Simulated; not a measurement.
# Which axis? Three views of Ti₃Sn

Ti₃Sn (space group Cmcm, No. 63), a = 5.773 Å, b = 10.515 Å and c = 4.750 Å. The picture shows the structure after relaxing cell and atoms with PBE.

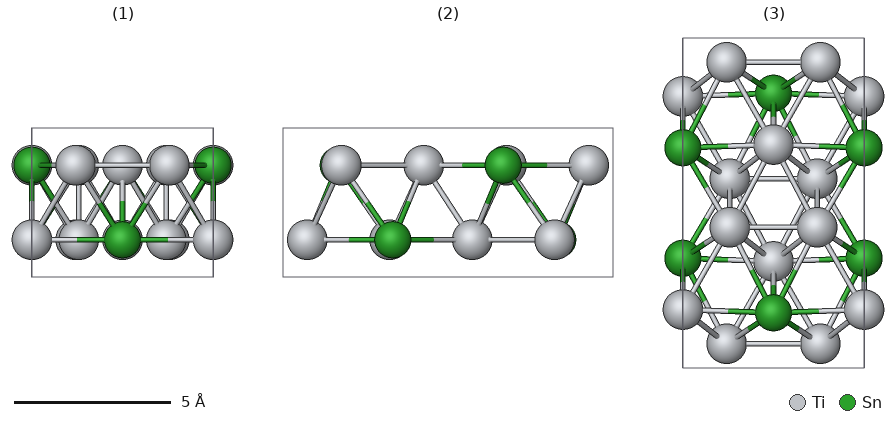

**Panel (1) looks down which axis?** Down b: its outline is spanned by a and c (5.77 by 4.75 Å), which the scale bar confirms.

**Panel (2) looks down which axis?** Down a: its outline is spanned by b and c (10.51 by 4.75 Å), which the scale bar confirms.

**Panel (3) looks down which axis?** Down c: its outline is spanned by a and b (5.77 by 10.51 Å), which the scale bar confirms.

Atoms that lie behind one another merge in such a view: the 20 balls drawn show at 12 places down a, 10 places down b and 20 places down c.

Run time: 28 s on 8 threads of Arm Neoverse V1, shared host (cell relaxation, PBE, Ti3Sn, 8 atoms, k-mesh 6×6×6, cutoff 420 eV).
